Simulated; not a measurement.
# GaS: the dielectric function

GaS in the hexagonal space group P6₃/mmc, with a = 3.585 Å and c = 15.500 Å. The response was computed with PBEsol and spin–orbit coupling, from independent transitions between the bands, on a mesh of 9 × 9 × 2 k-points with the bands interpolated in between, with Gaussian lines of 0.17 eV full width.

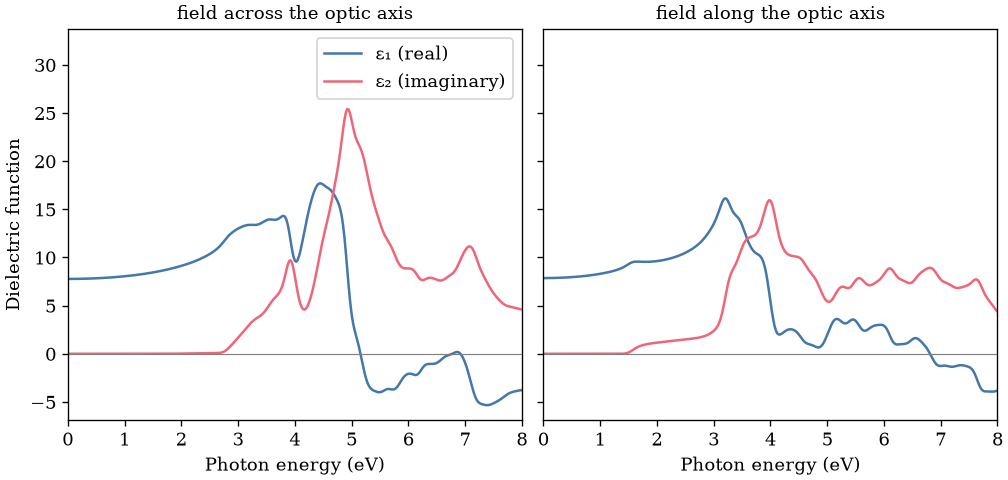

With the ions held still, the dielectric constant at zero frequency is 7.77 with the field across the optic axis; its root, 2.79, is the refractive index between the lattice vibrations and the gap. ε₂ is largest at 4.9 eV, where it reaches 25.4, with further clear peaks at 3.9 and 7.1 eV. ε₁ first turns negative at 5.2 eV. With the field along the optic axis, ε₁ starts from 7.86 (an index of 2.80). ε₂ is largest at 4.0 eV, where it reaches 15.9, with further clear peaks at 6.1 and 6.8 eV. ε₁ turns negative at 6.8 eV. The smallest vertical gap is 1.54 eV; what little ε₂ shows below it comes from the line width.

The attraction between electron and hole is left out; it would move strength to lower energies. Local fields are left out too. Since PBEsol tends to underestimate gaps, a measured spectrum probably starts at higher energy, and what the run absorbs below the true gap is an error of the functional.

The run (SCF, optical response and bands, PBEsol, spin-orbit, GaS, 8 atoms, k-mesh 7×7×2, cutoff 420 eV, dense mesh 9×9×2) took 9.5 min on 8 threads of Arm Neoverse V1, shared host.
